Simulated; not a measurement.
# Heat carried by phonons in GaN (P6_3mc)

How well does the lattice of GaN conduct heat?

Measurements to reproduce:
- thermal conductivity 210 W/m/K near room temperature (given in “Combining the AFLOW GIBBS and Elastic Libraries to efficiently and robustly screen thermo-mechanical properties of solids”, 2017, arXiv:1611.05714)

Main program and level: unnamed code; DFT LDA, scalar-relativistic, plane waves, PAW; PAW set soft_1.

The database entry behind the starting cell differs from later determinations by our own check (about 0.3 % short, ideal inner coordinate), so it need not match the best structure at ambient conditions.

### 1. The structure

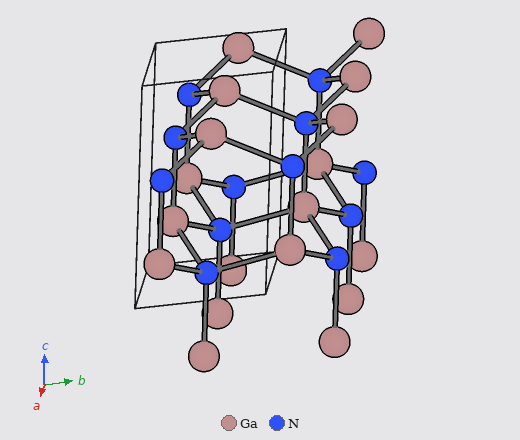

The cell as given, slightly off an axis (gallium pink, nitrogen blue). 3×2×1 cells are drawn. Some periodic images of atoms are drawn too.

Structure file:

```cif
data_structure
_symmetry_space_group_name_H-M 'P 1'
_symmetry_Int_Tables_number 1
_cell_length_a 3.1800
_cell_length_b 3.1800
_cell_length_c 5.1660
_cell_angle_alpha 90.000
_cell_angle_beta 90.000
_cell_angle_gamma 120.000
_cell_volume 45.24
loop_
_atom_site_label
_atom_site_type_symbol
_atom_site_fract_x
_atom_site_fract_y
_atom_site_fract_z
_atom_site_occupancy
Ga1 Ga 0.33333 0.66667 0.00000 1
Ga2 Ga 0.66667 0.33333 0.50000 1
N3 N 0.33333 0.66667 0.37500 1
N4 N 0.66667 0.33333 0.87500 1
```

### 2. Probe on a coarse mesh

A cheap single point shows whether the cell is a metal or an insulator and how far it is from rest; that sets the k-mesh and the occupations of what follows.

File input.yaml:

```yaml
crystal:
  lattice:
    - [3.18, 0.0, 0.0]
    - [-1.59, 2.753960784, 0.0]
    - [0.0, 0.0, 5.166]
  atoms:
    - { symbol: Ga, position: [0.3333333333, 0.6666666667, 0.0] }
    - { symbol: Ga, position: [0.6666666667, 0.3333333333, 0.5] }
    - { symbol: "N", position: [0.3333333333, 0.6666666667, 0.375] }
    - { symbol: "N", position: [0.6666666667, 0.3333333333, 0.875] }
kpoints:
  mp_grid: { grid: [6, 6, 4] }
hamiltonian:
  xc: lda
  pseudopotentials: { kind: paw, paw: { folder: soft_1 }, xc_functional: pbe }
scf:
  occupations: { method: gaussian, width: 0.1 }
  lower_state_search: "off"
output:
  forces: true
  stress: true
  eigenvalues: true
```

Command:

```sh
$ dft run input.yaml --threads 18 --pin off --max-ram 92160MiB --backend cuda --events-out ev --progress --plain --runs-dir out --max-vram 78GiB
```

Numbers of over 12 decimals in the logs are rounded to 6 here.

What it wrote:

```text
Engine: dft, aarch64-unknown-linux-gnu
Pseudopotentials: kind: paw
Pseudopotential: Ga, paw, valence charge 13, recommended cutoff 420 eV (normal), soft_1/Ga.paw
Pseudopotential: N, paw, valence charge 5, recommended cutoff 420 eV (normal), soft_1/N.paw
Functional definition: SPW92
  exchange = slater_x
  correlation = pw_c
device memory: the entry about to start is reckoned to put 0.8 GiB on a device that reports 128.9 GiB free (of which the cap on the GPU budget leaves the run 78.0 GiB)
GPU FFT provider: cuFFT
GPU libraries: cuBLAS 13.8.1, cuFFT 12.4.0, cuSOLVER 12.3.2
GPU matrix products: emulated (plane waves: as basis.precision tells), large ones in fixed point in workspaces of 1.00 GiB
Crystal: 4 atoms, lattice volume = 45.242 Å³
Basis set: ecut = 420 eV, 881 PW (Γ)
Bands: 22, of which v1, the nominal top of the filled ones, is band 18 counted from 1 (17 counted from 0)
Symmetry: 12 space group operations
Space group: P63mc (ITA 186), of the structure as read, at distance tolerance 3.6e-5 Å
k-points: 21 of 144 (time reversal used)
Non-local potential: Ga, projectors of the file, l = 0: 2, l = 1: 2, l = 2: 3, l = 3: 1
Non-local potential: N, projectors of the file, l = 0: 2, l = 1: 2, l = 2: 1
PAW form: soft (Blöchl's): semilocal exchange-correlation on the pseudo side does not see the compensation charge
PAW frozen core: Ga, regenerated for the run's functional, and the local potential with it (the file was generated under x = pbe(κ = 0.804, μ = 0.219515), c = pbe(β = 0.066725))
PAW frozen core: N, regenerated for the run's functional, and the local potential with it (the file was generated under x = pbe(κ = 0.804, μ = 0.219515), c = pbe(β = 0.066725))
PAW one-centre angular grid: Ga, 590 points (default); XC on 64 Gauss nodes
PAW one-centre angular grid: N, 110 points (default); XC on 64 Gauss nodes
Initial density: superposition of atomic densities (chi_scale 0.1, normalization cell, long waves kept (reshape's long-wave potential 0.00 eV rms))
Initial wavefunctions: pseudopotential atomic-orbital guess
GPU buffer pool allocated for 20736 grid points (all kernels)
GPU transforms: local potential and band sums: pruned to the plane-wave sphere, on 24×24×36
Functional: x = slater, c = lda
SCF iter   1: F=—  HF=-8165.423855 eV  |F-HF|=—  |Δ(HF+E_count)|=         —  Δρ=1.04e-1  dr2=4.28e0  ethr=3.10e-3  ⟨swp⟩=4.0  Hψ=1810  notcnv=0
preconditioner: auto → Resta (q_TF=auto, 2.626 Å⁻¹)  ε∞=4.8  [insulator: Δε(μ)=2.819 eV  Ē_g=16.904 eV  σ=0.100 eV  W_gap=1.00  n_scr=22 (ndim 8)  ℏωp=33.1 eV  f_vac=0.000  D(μ)=0.00/eV (n_scr^D=0)  ε∞_Penn≈4.8]
SCF iter   2: F=—  HF=-8164.335599 eV  |F-HF|=—  |Δ(HF+E_count)|=    1.09e0  Δρ=4.45e-2  dr2=4.91e-1  ethr=3.10e-3  ⟨swp⟩=2.2  Hψ=902  notcnv=0
SCF iter   3: F=—  HF=-8164.210779 eV  |F-HF|=—  |Δ(HF+E_count)|=   1.25e-1  Δρ=1.69e-2  dr2=9.82e-2  ethr=1.36e-3  ⟨swp⟩=2.0  Hψ=714  notcnv=0
SCF iter   4: F=—  HF=-8164.177784 eV  |F-HF|=—  |Δ(HF+E_count)|=   3.30e-2  Δρ=2.65e-3  dr2=3.95e-3  ethr=2.73e-4  ⟨swp⟩=3.0  Hψ=906  notcnv=0
SCF iter   5: F=—  HF=-8164.176553 eV  |F-HF|=—  |Δ(HF+E_count)|=   1.23e-3  Δρ=2.45e-3  dr2=1.43e-3  ethr=1.10e-5  ⟨swp⟩=2.0  Hψ=836  notcnv=0
SCF iter   6: F=—  HF=-8164.176732 eV  |F-HF|=—  |Δ(HF+E_count)|=   1.79e-4  Δρ=8.32e-4  dr2=2.08e-4  ethr=3.98e-6  ⟨swp⟩=2.0  Hψ=707  notcnv=0
SCF iter   7: F=—  HF=-8164.176609 eV  |F-HF|=—  |Δ(HF+E_count)|=   1.23e-4  Δρ=1.74e-4  dr2=1.20e-5  ethr=5.78e-7  ⟨swp⟩=2.1  Hψ=681  notcnv=0
SCF iter   8: F=—  HF=-8164.176763 eV  |F-HF|=—  |Δ(HF+E_count)|=   1.54e-4  Δρ=2.08e-5  dr2=1.59e-7  ethr=3.34e-8  ⟨swp⟩=2.0  Hψ=752  notcnv=0
SCF iter   9: F=-8164.176763 eV  HF=-8164.176763 eV  |F-HF|=2.27e-10  |Δ(HF+E_count)|=   7.47e-8  Δρ=2.43e-6  dr2=1.96e-9  ethr=2.78e-10  ⟨swp⟩=4.0  Hψ=1628  notcnv=0
SCF 1 converged in 9 iterations: F = -8164.176763 eV  dr2 = 1.96e-9
  greatest PAW one-centre occupation: 0.996 electrons in one spin orbital (limit 2), on the Ga atom at site 0 (counted from 0), in its partial waves of l = 2
SCF converged after 9 iterations
Free energy (F): -8164.176763 eV
Harris-Foulkes:  -8164.176763 eV  (|F-HF|=2.27e-10)
Internal energy: -8164.176763 eV  (E = F + TS)
E sigma→0 (E₀):  -8164.176763 eV
Fermi energy:    10.461445 eV
--- Per-component energies (eV) ---
  E_band       = -20.636553
  E_kinetic    = 481.793510
  E_local      = -2824.030325  (includes V_loc(G=0)·N_el)
  E_nonlocal   = -103.681586
  E_hartree    = 1783.609793
  E_xc         = -242.967036
  E_vxc        = -261.959734  (∫ρ·V_xc dr)
  E_paw        = -4078.692709  (= ΣΔE_a)
  E_vpaw       = -879.980632  (= ΣTr[D̂ρ^β])
  E_aug_tail   = 0.001267  (compensation charges beyond the density's cutoff)
  E_ewald      = -3183.826728
  E_core_change = 3.617051  (= ΣΔE_core)
  E_smearing   = -0.000000  (= −TS)
  E_closure    = -0.000000  (closes the sum)
  Σ components = -8164.176763   (vs F -8164.176763, Δ=0.00e0)
--- Forces (eV/Å), atoms counted from 1 ---
  atom   1  Ga    -0.00000000    -0.00000000    -0.12574674
  atom   2  Ga    -0.00000000     0.00000000    -0.12574674
  atom   3  N      0.00000000     0.00000000     0.12574771
  atom   4  N      0.00000000    -0.00000000     0.12574771
  max |Σ_I F_I| component: 1.94e-6 eV/Å
--- Stress (GPa, compression-positive) ---
       -5.186330       0.000000      -0.000000
        0.000000      -5.186330       0.000000
       -0.000000       0.000000      -3.117431
  P = ⅓ Tr σ = -4.4967 GPa (-44.967 kbar)
--- Band table (eV; the first three rows and the last of 21) ---
  k-point 0: bands = [... 14 lower, 8.3972, 9.4082, 9.4719, 9.4719, 11.4475, 13.6672, 18.5735, 19.2163]
  k-point 1: bands = [... 14 lower, 8.5470, 8.5470, 9.3072, 9.3072, 12.6089, 13.7813, 18.1842, 18.9182]
  k-point 2: bands = [... 14 lower, 8.9200, 8.9200, 8.9200, 8.9200, 13.7026, 13.7026, 17.8467, 17.8467]
  k-point 20: bands = [... 14 lower, 5.1892, 5.1892, 7.9466, 7.9466, 15.8485, 15.8485, 16.6585, 16.6585]
```

The job ended after 1.3 s (1 × NVIDIA GB200 with 18 threads of Arm Neoverse V2, shared host; peak memory 1.1 GiB; 1.8 s of CPU time).

A gap read on the k-mesh alone can miss the band edges.

This step gave:

```
pressure          : -4.497 GPa
gap on the k-mesh : 1.976 eV
volume per atom   : 11.31 Å³/atom
```

Force by atom:

```csv
atom,x (eV/Å),y (eV/Å),z (eV/Å),size
Ga1,0.000,0.000,-0.126,0.126
Ga2,0.000,0.000,-0.126,0.126
N3,0.000,0.000,0.126,0.126
N4,0.000,0.000,0.126,0.126
```

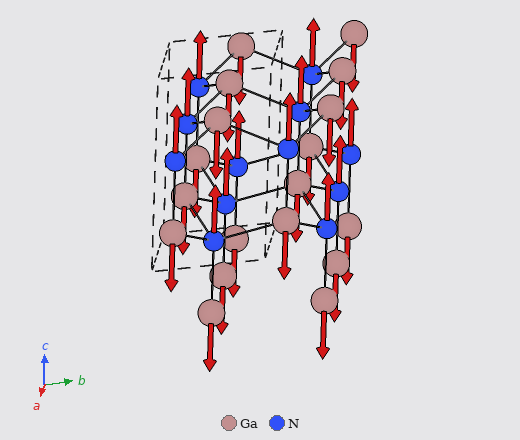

Force as arrows, the longest 0.126 eV/Å. 3×2×1 cells are drawn. Some periodic images of atoms are drawn too.

The start is under -4.5 GPa at this level and looks like an insulator or semiconductor on this mesh.

### 3. Finding the static equilibrium

Phonons are second derivatives about a minimum, so cell and atoms are relaxed first, inside the symmetry of the start.

input.yaml, the sections that differ from step 2:

```yaml
kpoints:
  mp_grid: { grid: [12, 12, 6] }
scf:
  occupations: { method: gaussian, width: 0.02 }
  lower_state_search: "off"
relax:
  adjacent_minimum: "off"
  f_tol: 0.005
  max_steps: 80
  cell: { stress_tol: 0.05 }
# crystal, hamiltonian, output: as in step 2
```

What it wrote:

```text
[...]
Crystal: 4 atoms, lattice volume = 45.242 Å³
Basis set: ecut = 420 eV, 881 PW (Γ)
Bands: 22, of which v1, the nominal top of the filled ones, is band 18 counted from 1 (17 counted from 0)
Symmetry: 12 space group operations
[...]
k-points: 76 of 864 (time reversal used)
[...]
SCF iter   1: F=—  HF=-8165.425855 eV  |F-HF|=—  |Δ(HF+E_count)|=         —  Δρ=1.04e-1  dr2=4.28e0  ethr=3.10e-3  ⟨swp⟩=4.3  Hψ=6718  notcnv=0
[...]
SCF iter   2: F=—  HF=-8164.339873 eV  |F-HF|=—  |Δ(HF+E_count)|=    1.09e0  Δρ=4.45e-2  dr2=4.90e-1  ethr=3.10e-3  ⟨swp⟩=2.1  Hψ=3370  notcnv=0
[...]
SCF iter   9: F=-8164.181534 eV  HF=-8164.181534 eV  |F-HF|=8.00e-11  |Δ(HF+E_count)|=   3.82e-8  Δρ=1.61e-6  dr2=9.99e-10  ethr=2.20e-10  ⟨swp⟩=1.9  Hψ=5685  notcnv=0
SCF 1 converged in 9 iterations: F = -8164.181534 eV  dr2 = 9.99e-10
[...]
relax step   1: F+E_penalty+E_count = -8164.18153433 eV  Δ(F+E_penalty+E_count) = +0.000e0 eV  max|allowed force component| = 1.258e-1 eV/Å  Δτ_max = 0.0000 Å  P = -4.473 GPa  Ω = 45.242 Å³  (9 SCF iters, dr2 threshold 1.00e-7 eV, accepted)
[...]
Crystal: 4 atoms, lattice volume = 44.617 Å³
Basis set: ecut = 420 eV, 869 PW (Γ)
[...]
iter 1 solved again at ethr=9.52e-6 eV; its pass at ethr=3.10e-3 eV (dr2=3.43e-3 eV) is discarded
[...]
SCF iter   2: F=—  HF=-8164.196225 eV  |F-HF|=—  |Δ(HF+E_count)|=   1.01e-3  Δρ=6.26e-4  dr2=1.74e-4  ethr=9.52e-6  ⟨swp⟩=2.0  Hψ=2417  notcnv=0
[...]
SCF iter   5: F=-8164.196286 eV  HF=-8164.196286 eV  |F-HF|=5.95e-8  |Δ(HF+E_count)|=   5.60e-7  Δρ=3.99e-5  dr2=3.52e-7  ethr=1.11e-9  ⟨swp⟩=5.1  Hψ=7646  notcnv=0
SCF 2 converged in 5 iterations: F = -8164.196286 eV  dr2 = 3.52e-7
relax step   2: F+E_penalty+E_count = -8164.19628617 eV  Δ(F+E_penalty+E_count) = -1.475e-2 eV  max|allowed force component| = 9.264e-2 eV/Å  Δτ_max = 0.0002 Å  P = -1.823 GPa  Ω = 44.617 Å³  energy of the carried Pulay correction = +1.463e-3 eV  (5 SCF iters, dr2 threshold 4.00e-7 eV, accepted)
[...]
Crystal: 4 atoms, lattice volume = 44.186 Å³
[...]
SCF 3 converged in 5 iterations: F = -8164.200194 eV  dr2 = 2.60e-7
[...]
SCF 4 converged in 3 iterations: F = -8164.200235 eV  dr2 = 1.21e-7
[...]
SCF 5 converged in 4 iterations: F = -8164.200232 eV  dr2 = 1.97e-8
[...]
SCF 6 converged in 6 iterations: F = -8164.198056 eV  dr2 = 1.34e-11
[...]
SCF 7 converged in 4 iterations: F = -8164.198098 eV  dr2 = 8.90e-10
[...]
SCF iter   1: F=—  HF=-8164.198047 eV  |F-HF|=—  |Δ(HF+E_count)|=         —  Δρ=2.82e-6  dr2=1.25e-9  ethr=1.68e-8  ⟨swp⟩=3.0  Hψ=12082  notcnv=0
[...]
SCF iter   2: F=—  HF=-8164.198047 eV  |F-HF|=—  |Δ(HF+E_count)|=   1.54e-9  Δρ=1.93e-6  dr2=6.32e-10  ethr=3.48e-12  ⟨swp⟩=2.1  Hψ=3084  notcnv=0
[...]
SCF iter   4: F=-8164.198047 eV  HF=-8164.198047 eV  |F-HF|=1.27e-11  |Δ(HF+E_count)|=  2.82e-11  Δρ=4.39e-7  dr2=3.08e-11  ethr=1.00e-12  ⟨swp⟩=3.0  Hψ=6031  notcnv=0
SCF 8 converged in 4 iterations: F = -8164.198047 eV  dr2 = 3.08e-11
relax step   8: F+E_penalty+E_count = -8164.19804674 eV  Δ(F+E_penalty+E_count) = +5.120e-5 eV  max|allowed force component| = 2.013e-5 eV/Å  Δτ_max = 0.0000 Å  P = -0.002 GPa  Ω = 44.200 Å³  stress off target by 2.63e-3 GPa  SCF on the basis re-selected at this cell (its energy is not comparable with the rows above)  (4 SCF iters)
basis re-selected at this cell: Δ(F+E_penalty+E_count) = +5.120e-5 eV, ΔP = -0.001 GPa vs the last step (what re-selecting the basis moved, of the pressure what is left beyond the Pulay correction that the steps carried, after the strain that the cell walked since its last selection, with what the two solves' SCF thresholds leave and, on support functions, any second-order correction that the steps lacked; it is no m [...]
SCF converged after 4 iterations
Free energy (F): -8164.198047 eV
[...]
Internal energy: -8164.198047 eV  (E = F + TS)
E sigma→0 (E₀):  -8164.198047 eV
Fermi energy:    10.895018 eV
[...]
--- Forces (eV/Å), atoms counted from 1 ---
  atom   1  Ga     0.00000000    -0.00000000    -0.00002114
  atom   2  Ga     0.00000000     0.00000000    -0.00002114
  atom   3  N     -0.00000000    -0.00000000     0.00001913
  atom   4  N     -0.00000000     0.00000000     0.00001913
  max |Σ_I F_I| component: 4.01e-6 eV/Å
--- Stress (GPa, compression-positive) ---
       -0.002625       0.000000       0.000000
       -0.000000      -0.002625       0.000000
        0.000000       0.000000       0.000553
  P = ⅓ Tr σ = -0.0016 GPa (-0.016 kbar)
--- Band table (eV; the first three rows and the last of 76) ---
  k-point 0: bands = [... 14 lower, 8.7434, 9.7748, 9.8278, 9.8278, 11.9621, 14.2038, 19.0454, 19.7429]
  k-point 1: bands = [... 14 lower, 8.8127, 8.9829, 9.7516, 9.7516, 12.6105, 14.2604, 18.8514, 19.7757]
  k-point 2: bands = [... 14 lower, 9.0042, 9.0042, 9.5466, 9.5466, 13.5878, 14.3578, 18.4439, 18.8542]
  k-point 75: bands = [... 14 lower, 5.4096, 5.4096, 8.2630, 8.2630, 16.3163, 16.3163, 17.0845, 17.0845]
--- Relaxed structure (6 steps of the walk, 6 accepted, 2 SCFs on fresh bases) ---
  F+E_penalty+E_count = -8164.19804674 eV   max|allowed force component| = 2.013e-5 eV/Å   (the final SCF, on the basis selected at the relaxed cell)
  cell:  # Å, volume = 44.2004 Å³
    - [3.151650, 5.245850053601413e-19, -5.842759195890336e-18]
    - [-1.575825, 2.729409, 2.9213795979451715e-18]
    - [-9.491727674892647e-18, 0, 5.138303]
  atoms:
    - { symbol: Ga, position: [0.333333, 0.666667, -0.000699069] }
    - { symbol: Ga, position: [0.666667, 0.333333, 0.499301] }
    - { symbol: N, position: [0.333333, 0.666667, 0.375699] }
    - { symbol: N, position: [0.666667, 0.333333, 0.875699] }
```

The job ended after 9 s (1 × NVIDIA GB200 with 18 threads; peak memory 1.1 GiB; 26 s of CPU time).

The steps of the relaxation:

```csv
step,energy less that of the first step (eV),largest force component (eV/Å),pressure (GPa),volume (Å³)
1,0.0000,0.1258,-4.47,45.24
2,-0.0148,0.0926,-1.82,44.62
3,-0.0187,0.0344,0.13,44.19
4,-0.0187,0.0176,0.06,44.20
5,-0.0187,0.0003,0.00,44.22
6,-0.0165,0.0002,-0.07,44.22
7,-0.0166,0.0000,0.00,44.20
8*,-0.0165,0.0000,0.00,44.20
```

Relaxation steps marked * repeat the geometry before them on a plane-wave basis chosen anew for their cell, so energy and pressure can jump there. The log counts 2 steps on a newly chosen plane-wave basis, not all of them marked here; energy and pressure can jump at such steps.

The run keeps the 12 symmetry operations that it works with, so distortions that break them were not tested.

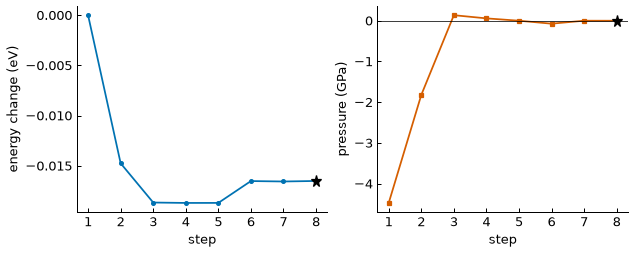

Energy and pressure along the relaxation. Stars mark steps on a basis chosen anew.

```csv
"conventional cell, symmetrised",before,after,change
a (Å),3.180,3.152,-0.9 %
b (Å),3.180,3.152,-0.9 %
c (Å),5.166,5.138,-0.5 %
volume (Å³/atom),11.31,11.05,-2.3 %
```

Final coordinates:

```
Ga N
1.0
     3.15165    0.00000    0.00000
    -1.57582    2.72941    0.00000
     0.00000    0.00000    5.13830
Ga N
2 2
Direct
  0.33333 0.66667 0.99930
  0.66667 0.33333 0.49930
  0.33333 0.66667 0.37570
  0.66667 0.33333 0.87570
```

Numbers from this step:

- pressure: -0.001566 GPa
- gap on the k-mesh: 2.134 eV
- volume per atom: 11.05 Å³/atom

The relaxation ends with a largest force component of 2.0e-5 eV/Å and a pressure of 0.00 GPa.

### 4. Relaxing to small residual forces and stress

The relaxation is repeated with tighter thresholds on force and stress, since phonons are sensitive to what is left; a change of mesh or smearing in the input moves the cell too.

input.yaml, the sections that differ from step 3:

```yaml
crystal:
  lattice:
    - [3.15164975, 0.0, 0.0]
    - [-1.575824875, 2.7294087473, 0.0]
    - [0.0, 0.0, 5.1383029334]
  atoms:
    - { symbol: Ga, position: [0.3333333333, 0.6666666667, -0.0006990692] }
    - { symbol: Ga, position: [0.6666666667, 0.3333333333, 0.4993009308] }
    - { symbol: "N", position: [0.3333333333, 0.6666666667, 0.3756990692] }
    - { symbol: "N", position: [0.6666666667, 0.3333333333, 0.8756990692] }
scf:
  occupations: { method: fixed }
  lower_state_search: "off"
relax:
  adjacent_minimum: "off"
  f_tol: 0.001
  max_steps: 60
  cell: { stress_tol: 0.01 }
# kpoints, hamiltonian, output: as in step 3
```

What it wrote:

```text
[...]
GPU FFT provider: cuFFT
GPU libraries: cuBLAS 13.8.1, cuFFT 12.4.0, cuSOLVER 12.3.2
[...]
Crystal: 4 atoms, lattice volume = 44.200 Å³
Basis set: ecut = 420 eV, 845 PW (Γ)
Bands: 22, of which v1, the nominal top of the filled ones, is band 18 counted from 1 (17 counted from 0)
Symmetry: 12 space group operations
[...]
--- Relaxed structure (1 steps of the walk, 1 accepted, 1 SCFs on fresh bases) ---
[...]
cell:  # Å, volume = 44.2004 Å³
    - [3.151650, 0.0, 0.0]
    - [-1.575825, 2.729409, 0.0]
    - [0.0, 0.0, 5.1383029334]
  atoms:
    - { symbol: Ga, position: [0.333333, 0.666667, -0.000699069] }
    - { symbol: Ga, position: [0.666667, 0.333333, 0.499301] }
    - { symbol: N, position: [0.333333, 0.666667, 0.375699] }
    - { symbol: N, position: [0.666667, 0.333333, 0.8756990692] }
[key lines of the parts left out:]
SCF converged after 5 iterations
Free energy (F): -8164.198047 eV
Fermi energy:    9.827782 eV
P = ⅓ Tr σ = -0.0016 GPa (-0.016 kbar)
```

It took 2.9 s on 1 × NVIDIA GB200 with 18 threads; peak memory 1 GiB.

Little changed from the start: no atom moved by 0.005 Å and no cell edge by 0.1 %.

This step gave:

```
pressure : -0.001564 GPa
```

The residual pressure is -0.0016 GPa, small enough for phonons.

### 5. An input with a fault

This input was changed on purpose, to see how the program answers.

input.yaml, the sections that differ from step 4:

```yaml
kpoints:
  mp_grid: { grid: [9, 9, 6] }
scf:
  occupations: { method: fixed }
  lower_state_search: "off"
  max_iter: 80
output:
  eigenvalues: true
phonons:
  supercell: [3, 3, 2]
  dielectric: false
  lattice_thermal_conductivity:
    qmesh: [11, 11, 7]
    temperatures: [300]
    isotope_mass_variance:
      - { species: Ga, variance: 0.0001971 }
      - { species: "N", variance: 1.838e-05 }
# crystal, hamiltonian: as in step 4
# relax: removed
```

What it wrote:

```text
Error: invalid value for `phonons.lattice_thermal_conductivity`: set without third_order — the Boltzmann solve scatters phonons through the third-order force constants, which that block's batch computes; add phonons.third_order (supercell and pair_cutoff), or remove lattice_thermal_conductivity
```

Elapsed: 0.03 s, on 18 threads; peak memory 0.035 GiB.

The program refused the input before any cycle.

The program's message: “Error: invalid value for `phonons.lattice_thermal_conductivity`: set without third_order — the Boltzmann solve scatters phonons through the third-order force constants, which that block's batch comput …”

The fault put into the input: a conductivity without third-order constants.

[end of part 1 of 3]

[Logs are printed without paths, hosts, clocks, repeated set-up lines and the standing remarks that a program may print on its own settings, such as how far it seeks lower states.]

[Hosts, paths, dates, database ids (printed as entryN), source tags and the programs' standing remarks are cut or masked in the printed files.]

[A step with changed settings may run another functional than the one named; its input shows which.]
